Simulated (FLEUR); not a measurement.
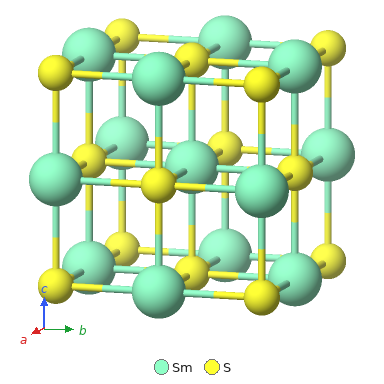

System: SmS, space group Fm-3m (No. 225). The picture shows the conventional cell.

Structure:
```
Sm S
1.0
     0.00000    2.94000    2.94000
     2.94000    0.00000    2.94000
     2.94000    2.94000    0.00000
Sm S
1 1
Direct
  0.50000 0.50000 0.50000
  0.00000 0.00000 0.00000
```

Computed with FLEUR MaX-R8.1 (later development tree): all-electron LAPW DFT, collinear spins; energies at scaled volumes of the given cell, shape and fractions fixed, counted from the fit's minimum, third-order Birch-Murnaghan fit. Level: r2SCAN, collinear spin.

| setting | value |
| --- | --- |
| k mesh | 8×8×8 |
| occupations | Fermi–Dirac |
| smearing width | 0.05 eV |
| potentials | all electron |
| program settings | basis FLAPW, kmax 4.58 1/bohr |

Describe the result: the energy against volume. The volume takes the values 23.89, 24.40, 25.41, 26.43, 26.94 Å³/atom.

A third-order Birch–Murnaghan fit gives V0 = 24.92 Å³/atom, B0 = 57.3 GPa and B′ = 5.9. The energy is 8.47 meV/atom at volume 23.89 Å³/atom and 24.40 meV/atom at 26.94 Å³/atom; the lowest computed point is at volume 25.41 Å³/atom (1.74 meV/atom).

| volume (Å³/atom) | energy (meV/atom) |
| --- | --- |
| 23.89 | 8.47 |
| 24.40 | 2.01 |
| 25.41 | 1.74 |
| 26.43 | 14.16 |
| 26.94 | 24.40 |

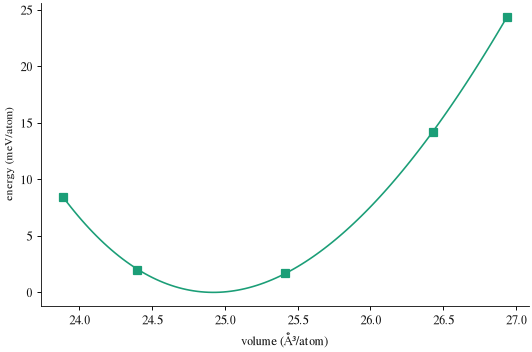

Limits of the calculation: may lie on a higher state.
